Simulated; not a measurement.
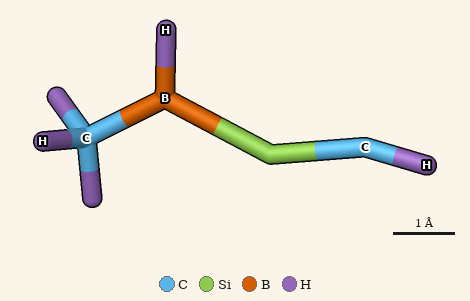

Figure 1. The input geometry (stick view, seen at a tilt).

## Single-point calculation of C₂H₅BSi

- system: C₂H₅BSi, SMILES C#[Si]BC
- method: RKS PBE0-D4/def2-TZVPP

The geometry is a minimum found at another level. The geometry comes from this level: PBE0-D4/def2-TZVP.

### Input file
```yaml
crystal:
  periodic: [false, false, false]
  atoms:
    - {symbol: C, position_ang: [0.504464, 1.895572, -2.323747]}
    - {symbol: Si, position_ang: [0.068678, 0.737673, -1.275604]}
    - {symbol: B, position_ang: [0.195457, 0.078563, 0.590887]}
    - {symbol: C, position_ang: [-0.456474, -1.224310, 1.110290]}
    - {symbol: H, position_ang: [0.568962, 2.425829, -3.257616]}
    - {symbol: H, position_ang: [0.857921, 0.780001, 1.295945]}
    - {symbol: H, position_ang: [0.361585, -1.911795, 1.372829]}
    - {symbol: H, position_ang: [-1.128280, -1.742805, 0.427638]}
    - {symbol: H, position_ang: [-0.972314, -1.038737, 2.059368]}
basis:
  gaussian: {orbitals: def2-TZVPP}
hamiltonian: {xc: pbe0, dispersion: d4}
output: {orbitals: {seedname: orbitals}}
```

Run as:
```bash
dft run in.yaml --threads 2 --pin off --events-out ev --progress --plain --max-ram 4352MiB
```

### What the program printed
```
Functional definition: PBE0
  name "PBE0"
  cite "Adamo & Barone, J. Chem. Phys. 110, 6158 (1999) doi:10.1063/1.478522"
  cite "Perdew, Burke & Ernzerhof, Phys. Rev. Lett. 77, 3865 (1996) doi:10.1103/PhysRevLett.77.3865"
  parent pbe
  parameter a = 0.25
  parameter kappa = 0.804
  parameter beta = 0.06672455060314922
  exchange = (1 - a)*pbe_x(kappa = kappa, mu = beta*pi^2/3) + a*exact_x
  correlation = pbe_c(beta = beta)
1115 factors; their error is unknown
mean field evaluation 1: about -10682.9235 eV, gradient 8.0e1 eV
mean field evaluation 2: about -10637.4326 eV, gradient 1.2e2 eV
mean field evaluation 4: about -10699.0159 eV, gradient 1.3e1 eV
mean field evaluation 8: about -10699.4158 eV, gradient 3.3e-1 eV
mean field evaluation 16: about -10699.4255 eV, gradient 1.4e-4 eV
mean field -10699.42547315 eV, -393.1966338073 hartree, gradient 4.3e-5 eV, S^2 0.000000; 0 other end points of the search recorded, 0 dependent functions left out
reference -10699.42550520 eV, -393.1966349848 hartree; 18, 18 occupied and 187, 187 virtual orbitals, 1115 factors
Total energy: -10699.56451414 eV, -393.2017434694 hartree
```

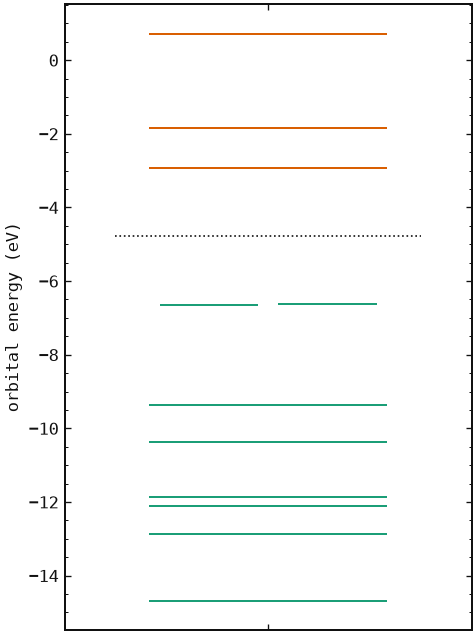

Figure 2. Orbital energies near the frontier; the dotted line parts filled from empty levels, and levels within 0.02 eV of each other stand side by side. Highest filled −6.62 eV, lowest empty −2.92 eV, 3.70 eV apart.

### Summary

| quantity | value |
| --- | --- |
| outcome | converged |
| total energy | −10699.5645 eV |
| mean-field energy | −10699.4255 eV |
| dispersion energy | −0.1390 eV |
| SCF solution under orbital rotations | stable |
| HOMO | −6.62 eV |
| LUMO | −2.92 eV |
| hardware | 2 threads of Arm Neoverse N1, 15 GiB of memory available, shared host |
| wall time | 4.8 s (CPU time 9.3 s) |
| peak memory | 0.36 GiB |
